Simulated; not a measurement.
# Na₂WO₄: vibrational heat capacity

Na₂WO₄ in the cubic space group Fd3̄m, a = 9.109 Å. The phonons behind the curve were computed with PBEsol by linear response on a 2 × 2 × 2 mesh of wavevectors (a plane-wave cutoff of 420 eV and 4 × 4 × 4 k-points), at the computed lattice constants.

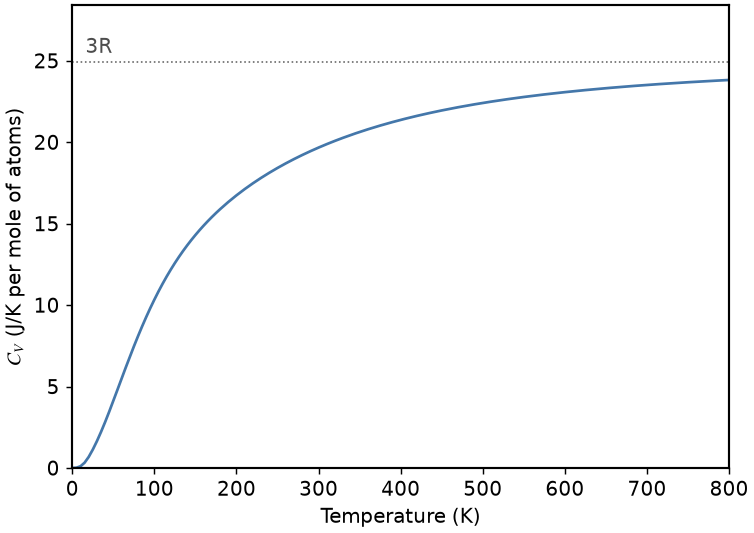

At 300 K the heat capacity is 19.7 J/K per mole of atoms, 79 % of the classical 3R = 24.9. Half of 3R is reached at 124 K and 90 % at 505 K. The highest phonon frequency is 925 cm⁻¹, which corresponds to 1331 K: far below that temperature the stiffest modes are hardly excited. The calculation is harmonic and at constant volume, so a measured heat capacity at constant pressure lies somewhat higher at high temperature.

Measured cost: 4.5 s on 1 × NVIDIA GB200 with 16 threads of Arm Neoverse V2, shared host (DFPT phonons, PBEsol, Na2WO4, 14 atoms, k-mesh 4×4×4, cutoff 420 eV, q-mesh 2×2×2).
